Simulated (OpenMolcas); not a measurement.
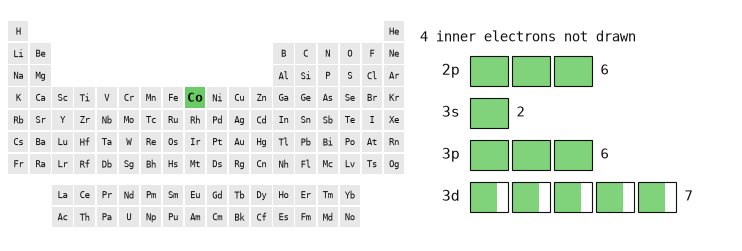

**Figure 1.** Left, the place of cobalt in the periodic table; right, the outer shells of the leading configuration of the lowest level: a box for each of the 2l + 1 orbitals, shaded by the share of the shell that is filled, with the electron count at the right.

# Multiconfigurational calculation, with input and output: Co²⁺

Co²⁺, among 6 point charges of −1.3 e at 2.1 Å, octahedron (Oh), whose field is part of the energies. Computed at this level: state-averaged CASSCF, active space 7 electrons in the shell 3d, basis ANO-RCC-VDZP, DKH2 scalar Hamiltonian, spin-orbit coupling by RASSI with atomic mean-field integrals (OpenMolcas).

## The input
```
&GATEWAY
Coord
1

Co 0.0 0.0 0.0
Basis=ANO-RCC-VDZP
Group=XYZ
NoMove
AngMom=0.0 0.0 0.0
AMFI
XField
3 Angstrom 0
2.100000 0.000000 0.000000 -1.300000
0.000000 2.100000 0.000000 -1.300000
0.000000 0.000000 2.100000 -1.300000
&SEWARD
&RASSCF
FileOrb=start.orb
Symmetry=1
Spin=4
nActEl=7 0 0
Inactive=3 6
Ras2=5 0
CIRoot=10 10 1
SDav=10
CIMx=300
Iter=120 100
PrWF=0.3
OrbListing=Nothing
MaxOrb=0
>>> COPY $Project.JobIph JOB001
&RASSCF
FileOrb=start.orb
Symmetry=1
Spin=2
nActEl=7 0 0
Inactive=3 6
Ras2=5 0
CIRoot=40 40 1
SDav=40
CIMx=300
Iter=120 100
PrWF=0.3
OrbListing=Nothing
MaxOrb=0
>>> COPY $Project.JobIph JOB002
&RASSI
NrOfJobIphs=2 10 40
1 2 3 4 5 6 7 8 9 10
1 2 3 4 5 6 7 8 9 10 11 12 13 14 15 16 17 18 19 20 21 22 23 24 25 26 27
28 29 30 31 32 33 34 35 36 37 38 39 40
IphNames
JOB001
JOB002
EJob
SpinOrbit
DIPRint=1.0
SOCoupling=1000.0
Subsets=2
Property=9
'ANGMOM' 1 'ANGMOM' 2 'ANGMOM' 3 'MLTPL  1' 1 'MLTPL  1' 2 'MLTPL  1' 3
'AMFI' 1 'AMFI' 2 'AMFI' 3
SOProperty=3
'ANGMOM' 1 'ANGMOM' 2 'ANGMOM' 3
```

The file start.orb holds starting orbitals from an earlier step. A driver script formed the levels outside the program, from RASSI's spin-orbit matrix and the active-space energies, averaged over the components of each term or state.

Run as:
```bash
OMP_NUM_THREADS=1 MOLCAS_MEM=1689 MOLCAS_PROJECT=a pymolcas a.inp > a.log  # once for each step of the input, in one work folder
```

## Log (extracts)
```
--- SEWARD ---
Basis set label: CO.ANO-RCC...5S4P2D1F.

      Electronic valence basis set:
      ------------------
      Associated Effective Charge  27.000000 au
      Associated Actual Charge     27.000000 au
      Nuclear Model: Point charge

      Shell  nPrim  nBasis  Cartesian Spherical Contaminant
         s      21       5        X
         p      15       4        X
         d      10       2                 X
         f       6       1                 X
                  Relativistic Douglas-Kroll-Hess integrals:
                    - DKH order of Hamiltonian: 2
                    - DKH order of Properties : 0
                  Atomic mean-field integrals
--- RASSCF ---
Wave function specifications:
      -----------------------------

      Number of closed shell electrons          18
      Number of electrons in active shells       7
      Max number of holes in RAS1 space          0
      Max nr of electrons in RAS3 space          0
      Number of inactive orbitals                9
      Number of active orbitals                  5
      Number of secondary orbitals              20
      Spin quantum number                      1.5
      State symmetry                             1
Orbital specifications:
      -----------------------

      Symmetry species                           1   2
                                                ag  au
      Frozen orbitals                            0   0
      Inactive orbitals                          3   6
      Active orbitals                            5   0
      RAS1 orbitals                              0   0
      RAS2 orbitals                              5   0
      RAS3 orbitals                              0   0
      Secondary orbitals                         7  13
      Deleted orbitals                           0   0
      Number of basis functions                 15  19
      Number of CSFs                            10
      Number of root(s) required                10
      Iter CI   SX   CI       RASSCF       Energy    max ROT     max BLB   max BLB  Level Ln srch  Step   QN
          iter iter root      energy       change     param      element    value   shift minimum  type update
 Nr of preliminary CI iterations:   1
      Total energies have been shifted. Add                -1000.00 au
        1   1    5    0  -394.85753060    0.00E+00  -8.12E-02    6  13 1  2.42E-01*  0.29   0.00    SX    NO
        2   1    5    0  -394.89424145   -3.67E-02*  3.97E-02    6  12 2  1.95E-01*  0.53   0.00    SX    NO
        3   1    5    0  -394.90919888   -1.50E-02*  2.41E-02    6  12 2 -9.23E-02*  0.38   0.00    SX    NO
        4   1    5    0  -394.91302243   -3.82E-03* -1.47E-02    6  12 2  6.07E-02*  0.47   0.00    SX    NO
        5   1    5    0  -394.91468507   -1.66E-03*  5.26E-03    6  12 2 -3.63E-02*  0.42   0.63    QN   YES
        6   1    4    0  -394.91559878   -9.14E-04* -1.91E-04    8  15 1  6.46E-04*  0.44   1.01    QN   YES
        7   1    4    0  -394.91559921   -4.32E-07* -8.54E-05    8  15 1  1.79E-04*  0.44   1.45    LS   YES
        8   1    4    0  -394.91559926   -4.57E-08* -3.96E-05    6  12 2  1.63E-04*  0.44   1.00    QN   YES
        9   1    4    0  -394.91559928   -2.33E-08* -6.53E-06    6  12 2  3.21E-05   0.44   1.18    QN   YES
       10   1    3    0  -394.91559928   -5.98E-10  -2.57E-07    6  12 2  1.81E-06   0.44   1.01    QN   YES
      Convergence after 10 iterations
       11   1    3    0  -394.91559928   -2.73E-12  -2.57E-07    6  12 2  3.20E-07   0.44   1.01    QN   YES
      Natural orbitals and occupation numbers for root  1
      sym 1:   1.093654   1.906346   1.000000   1.906346   1.093654
      Natural orbitals and occupation numbers for root  2
      sym 1:   1.971033   1.028967   1.028967   1.971033   1.000000
      Natural orbitals and occupation numbers for root  3
      sym 1:   1.956027   1.956027   1.000000   1.043973   1.043973
::    RASSCF root number  1 Total energy:  -1394.94880010
::    RASSCF root number  2 Total energy:  -1394.94880010
::    RASSCF root number  3 Total energy:  -1394.94880010
::    RASSCF root number  4 Total energy:  -1394.93835940
::    RASSCF root number  5 Total energy:  -1394.93835940
::    RASSCF root number  6 Total energy:  -1394.93835940
::    RASSCF root number  7 Total energy:  -1394.92548373
::    RASSCF root number  8 Total energy:  -1394.85634353
::    RASSCF root number  9 Total energy:  -1394.85634353
::    RASSCF root number 10 Total energy:  -1394.85634353
--- RASSCF ---
Wave function specifications:
      -----------------------------

      Number of closed shell electrons          18
      Number of electrons in active shells       7
      Max number of holes in RAS1 space          0
      Max nr of electrons in RAS3 space          0
      Number of inactive orbitals                9
      Number of active orbitals                  5
      Number of secondary orbitals              20
      Spin quantum number                      0.5
      State symmetry                             1
Orbital specifications:
      -----------------------

      Symmetry species                           1   2
                                                ag  au
      Frozen orbitals                            0   0
      Inactive orbitals                          3   6
      Active orbitals                            5   0
      RAS1 orbitals                              0   0
      RAS2 orbitals                              5   0
      RAS3 orbitals                              0   0
      Secondary orbitals                         7  13
      Deleted orbitals                           0   0
      Number of basis functions                 15  19
      Number of CSFs                            40
      Number of root(s) required                40
      Iter CI   SX   CI       RASSCF       Energy    max ROT     max BLB   max BLB  Level Ln srch  Step   QN
          iter iter root      energy       change     param      element    value   shift minimum  type update
 Nr of preliminary CI iterations:   1
      Total energies have been shifted. Add                -1000.00 au
        1   1    3    0  -394.79413167    0.00E+00   5.14E-03    6  13 1 -1.52E-02*  0.44   0.00    SX    NO
        2   1    5    0  -394.79440723   -2.76E-04* -1.83E-03    6  10 2 -1.42E-02*  0.42   0.00    SX    NO
        3   1    5    0  -394.79446244   -5.52E-05*  1.50E-03    6  10 2  5.51E-03*  0.43   0.00    SX    NO
        4   1    5    0  -394.79448120   -1.88E-05*  8.50E-04    6  10 2 -4.29E-03*  0.42   0.00    SX    NO
        5   1    4    0  -394.79448828   -7.09E-06*  3.43E-04    6  10 2  2.49E-03*  0.43   0.61    QN   YES
        6   1    3    0  -394.79449290   -4.62E-06*  5.46E-06    6  10 2 -2.50E-05   0.42   1.00    QN   YES
        7   1    3    0  -394.79449290   -1.02E-09   1.63E-06    6  10 2 -8.46E-06   0.42   1.32    QN   YES
      Convergence after  7 iterations
        8   1    3    0  -394.79449290   -7.39E-11   1.63E-06    4  11 1  1.19E-07   0.42   1.32    QN   YES
      Natural orbitals and occupation numbers for root  1
      sym 1:   0.532549   1.761546   1.149015   1.739766   1.817124
      Natural orbitals and occupation numbers for root  2
      sym 1:   1.728500   1.784078   0.532549   1.805857   1.149015
      Natural orbitals and occupation numbers for root  3
      sym 1:   1.586064   1.406878   1.384292   1.572792   1.049974
::    RASSCF root number  1 Total energy:  -1394.86323994
::    RASSCF root number  2 Total energy:  -1394.86323994
::    RASSCF root number  3 Total energy:  -1394.85894548
::    RASSCF root number  4 Total energy:  -1394.85894548
::    RASSCF root number  5 Total energy:  -1394.85894548
::    RASSCF root number  6 Total energy:  -1394.85854811
::    RASSCF root number  7 Total energy:  -1394.85854811
::    RASSCF root number  8 Total energy:  -1394.85854811
::    RASSCF root number  9 Total energy:  -1394.85482342
::    RASSCF root number 10 Total energy:  -1394.83276811
::    RASSCF root number 11 Total energy:  -1394.83276811
::    RASSCF root number 12 Total energy:  -1394.83276811
::    RASSCF root number 13 Total energy:  -1394.83043253
::    RASSCF root number 14 Total energy:  -1394.83043253
::    RASSCF root number 15 Total energy:  -1394.83043253
::    RASSCF root number 16 Total energy:  -1394.82852360
::    RASSCF root number 17 Total energy:  -1394.82852360
::    RASSCF root number 18 Total energy:  -1394.82852360
::    RASSCF root number 19 Total energy:  -1394.82695637
::    RASSCF root number 20 Total energy:  -1394.82695637
::    RASSCF root number 21 Total energy:  -1394.82001199
::    RASSCF root number 22 Total energy:  -1394.82001199
::    RASSCF root number 23 Total energy:  -1394.82001199
::    RASSCF root number 24 Total energy:  -1394.81765044
::    RASSCF root number 25 Total energy:  -1394.81765044
::    RASSCF root number 26 Total energy:  -1394.81528064
::    RASSCF root number 27 Total energy:  -1394.81528064
::    RASSCF root number 28 Total energy:  -1394.81528064
::    RASSCF root number 29 Total energy:  -1394.74510079
::    RASSCF root number 30 Total energy:  -1394.74510079
--- RASSI ---
SPIN-FREE ENERGIES:
  (Shifted by EMIN (a.u.) =      -1394.9488001016)

 SF State       Relative EMIN(au)   Rel lowest level(eV)    D:o, cm**(-1)      L_eff

     1             0.0000000000        0.0000000000              0.0000         3.0
     2             0.0000000000        0.0000000000              0.0000         3.0
     3             0.0000000000        0.0000000000              0.0000         3.0
     4             0.0104406993        0.2841059004           2291.4686         3.0
     5             0.0104406993        0.2841059004           2291.4686         3.0
     6             0.0104406993        0.2841059004           2291.4686         3.0
     7             0.0233163758        0.6344709076           5117.3530         3.0
    11             0.0855601643        2.3282106784          18778.2855         4.0
    12             0.0855601643        2.3282106784          18778.2855         4.0
    13             0.0898546181        2.4450687183          19720.8092         4.0
    14             0.0898546181        2.4450687183          19720.8092         4.0
    15             0.0898546181        2.4450687183          19720.8092         4.0
    16             0.0902519884        2.4558817171          19808.0219         4.1
    17             0.0902519884        2.4558817171          19808.0219         4.1
    18             0.0902519884        2.4558817171          19808.0219         4.1
    10             0.0924565703        2.5158714446          20291.8717         1.0
     8             0.0924565703        2.5158714446          20291.8717         1.0
     9             0.0924565703        2.5158714446          20291.8717         1.0
    19             0.0939766804        2.5572357478          20625.4973         4.0
    20             0.1160319955        3.1573914456          25466.0794         2.8
    21             0.1160319955        3.1573914456          25466.0794         2.8
    22             0.1160319955        3.1573914456          25466.0794         2.8
    23             0.1183675738        3.2209457684          25978.6796         5.0
    24             0.1183675738        3.2209457684          25978.6796         5.0
    25             0.1183675738        3.2209457684          25978.6796         5.0
    26             0.1202764978        3.2728902375          26397.6400         4.7
    27             0.1202764978        3.2728902375          26397.6400         4.7
    28             0.1202764978        3.2728902375          26397.6400         4.7
    29             0.1218437314        3.3155368378          26741.6080         4.9
    30             0.1218437314        3.3155368378          26741.6080         4.9
    31             0.1287881108        3.5045030279          28265.7231         4.1
    32             0.1287881108        3.5045030279          28265.7231         4.1
    33             0.1287881108        3.5045030279          28265.7231         4.1
    34             0.1311496600        3.5687640543          28784.0233         2.2
    35             0.1311496600        3.5687640543          28784.0233         2.2
    36             0.1335194571        3.6332495172          29304.1336         2.6
    37             0.1335194571        3.6332495172          29304.1336         2.6
    38             0.1335194571        3.6332495172          29304.1336         2.6
    39             0.2036993161        5.5429407672          44706.8323         3.0
    40             0.2036993161        5.5429407672          44706.8323         3.0
Eigenvalues of complex Hamiltonian:
   -----------------------------------
  (Shifted by EMIN (a.u.) =      -1394.9488001016)

 SO State       Relative EMIN(au)   Rel lowest level(eV)    D:o, cm**(-1)     J-value

     1            -0.0034039602        0.0000000000              0.0000         3.5
     2            -0.0034039602        0.0000000000              0.0000         3.5
     3            -0.0019452345        0.0396939493            320.1533         2.8
     4            -0.0019452345        0.0396939493            320.1533         3.0
     5            -0.0019452345        0.0396939493            320.1533         3.6
     6            -0.0019452345        0.0396939493            320.1533         3.8
     7             0.0005450155        0.1074571034            866.7000         3.0
     8             0.0005450155        0.1074571033            866.7000         2.7
     9             0.0005450155        0.1074571034            866.7000         3.0
    10             0.0005450155        0.1074571034            866.7000         2.7
    11             0.0015867370        0.1358037902           1095.3314         2.4
    12             0.0015867370        0.1358037902           1095.3314         2.4
    13             0.0099040205        0.3621286030           2920.7642         2.9
    14             0.0099040205        0.3621286030           2920.7642         2.9
    15             0.0102497966        0.3715376502           2996.6532         2.9
    16             0.0102497966        0.3715376502           2996.6532         2.9
    17             0.0102497966        0.3715376502           2996.6532         2.7
    18             0.0102497966        0.3715376502           2996.6532         2.7
    19             0.0110032072        0.3920389977           3162.0078         2.4
    20             0.0110032072        0.3920389977           3162.0078         2.3
    21             0.0110032072        0.3920389977           3162.0078         2.3
    22             0.0110032072        0.3920389977           3162.0078         2.3
    23             0.0115801579        0.4077386272           3288.6338         2.4
    24             0.0115801579        0.4077386272           3288.6338         2.4
    25             0.0239752413        0.7450260291           6009.0402         2.4
    26             0.0239752413        0.7450260291           6009.0402         2.4
    27             0.0239752413        0.7450260291           6009.0402         2.4
    28             0.0239752413        0.7450260291           6009.0402         2.4
    29             0.0846147535        2.3951112167          19317.8748         3.7
    30             0.0846147535        2.3951112167          19317.8748         3.7
    31             0.0846147535        2.3951112167          19317.8748         3.2
    32             0.0846147535        2.3951112167          19317.8748         3.2
    33             0.0880317529        2.4880925065          20067.8194         4.2
    34             0.0880317529        2.4880925065          20067.8194         4.2
    35             0.0880317529        2.4880925064          20067.8194         3.0
    36             0.0880317529        2.4880925064          20067.8194         3.0
    37             0.0907197870        2.5612376400          20657.7747         3.5
    38             0.0907197870        2.5612376400          20657.7747         3.5
    39             0.0909794697        2.5683039672          20714.7685         2.1
    40             0.0909794697        2.5683039672          20714.7685         2.1
    41             0.0909845347        2.5684417938          20715.8801         3.2
Weights of the five most important spin-orbit-free states for each spin-orbit state.

 SO State  Total energy (au)           Spin-free states, spin, and weights
 -------------------------------------------------------------------------------------------------------
    1        -0.003404       1 1.5  0.3288    3 1.5  0.3288    2 1.5  0.3288    6 1.5  0.0040    5 1.5  0.0040
    2        -0.003404       3 1.5  0.3288    1 1.5  0.3288    2 1.5  0.3288    4 1.5  0.0040    6 1.5  0.0040
    3        -0.001945       3 1.5  0.4925    2 1.5  0.3165    1 1.5  0.1389    6 1.5  0.0184    5 1.5  0.0166
    4        -0.001945       2 1.5  0.4593    3 1.5  0.2893    1 1.5  0.1993    5 1.5  0.0175    6 1.5  0.0166
    5        -0.001945       1 1.5  0.4486    3 1.5  0.3279    2 1.5  0.1714    4 1.5  0.0173    6 1.5  0.0169
    6        -0.001945       1 1.5  0.4771    2 1.5  0.3166    3 1.5  0.1542    4 1.5  0.0182    5 1.5  0.0170
    7         0.000545       3 1.5  0.3818    2 1.5  0.3350    1 1.5  0.1771    4 1.5  0.0459    6 1.5  0.0296
    8         0.000545       1 1.5  0.4268    2 1.5  0.2587    3 1.5  0.2084    6 1.5  0.0396    5 1.5  0.0389
    9         0.000545       3 1.5  0.3874    2 1.5  0.3403    1 1.5  0.1662    4 1.5  0.0426    5 1.5  0.0323
   10         0.000545       1 1.5  0.4217    2 1.5  0.2579    3 1.5  0.2143    6 1.5  0.0401    5 1.5  0.0387
   11         0.001587       2 1.5  0.3267    1 1.5  0.3267    3 1.5  0.3267    5 1.5  0.0064    4 1.5  0.0064
   12         0.001587       2 1.5  0.3267    1 1.5  0.3267    3 1.5  0.3267    4 1.5  0.0064    6 1.5  0.0064
```

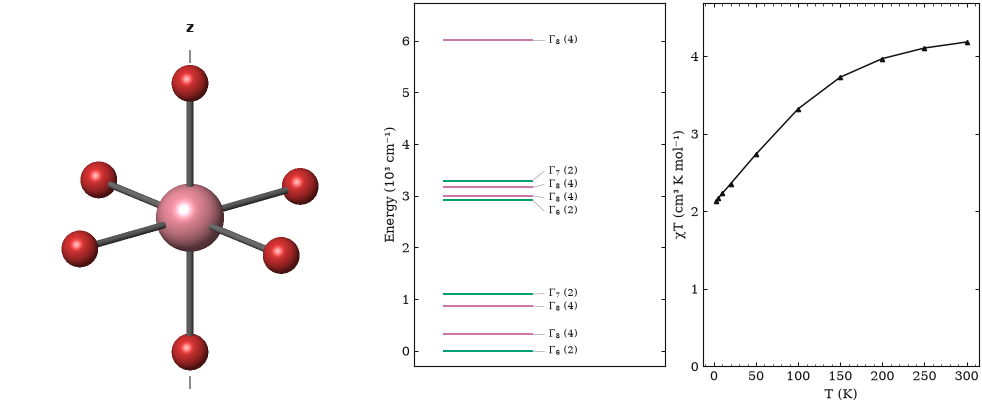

**Figure 2.** Co²⁺ (3d⁷) among 6 point charges of −1.3 e at 2.1 Å, arranged as: octahedron (Oh), with its levels and susceptibility. Labels give the representation in O, Td, D4 or D3 as the site allows (double group for half-integer spin) where it could be assigned and, in brackets, the degeneracy; spin-free states, where drawn, share the zero of the spin-orbit levels. Powder susceptibility by Van Vleck's formula. The ground level is Γ₆, a Kramers doublet, 100 % from states of spin multiplicity 4. Its principal g values are 4.74, 4.74 and 4.74, isotropic. The next level lies at 320 cm⁻¹ (Γ₈). χT is 2.13 cm³ K mol⁻¹ at 2 K and 4.18 at 300 K, an effective moment of 5.79 μB.

## Results in brief

- outcome: converged
- energy of the lowest spin-free term: −1394.94880 hartree
- energy of the lowest spin-orbit level: −1394.95220 hartree
- largest spread among components of a term: 0.0 cm⁻¹
- hardware: 1 thread of Arm Neoverse V2, 24 GiB of memory available, shared host
- wall time: 8.7 s

## Notes

Without dynamic correlation the splittings between terms come out too large, often by 20 to 50 %. To bear in mind: point charges lack covalency, field too small at true ligand charges; small active space favours high spin, ground spin may be wrong.
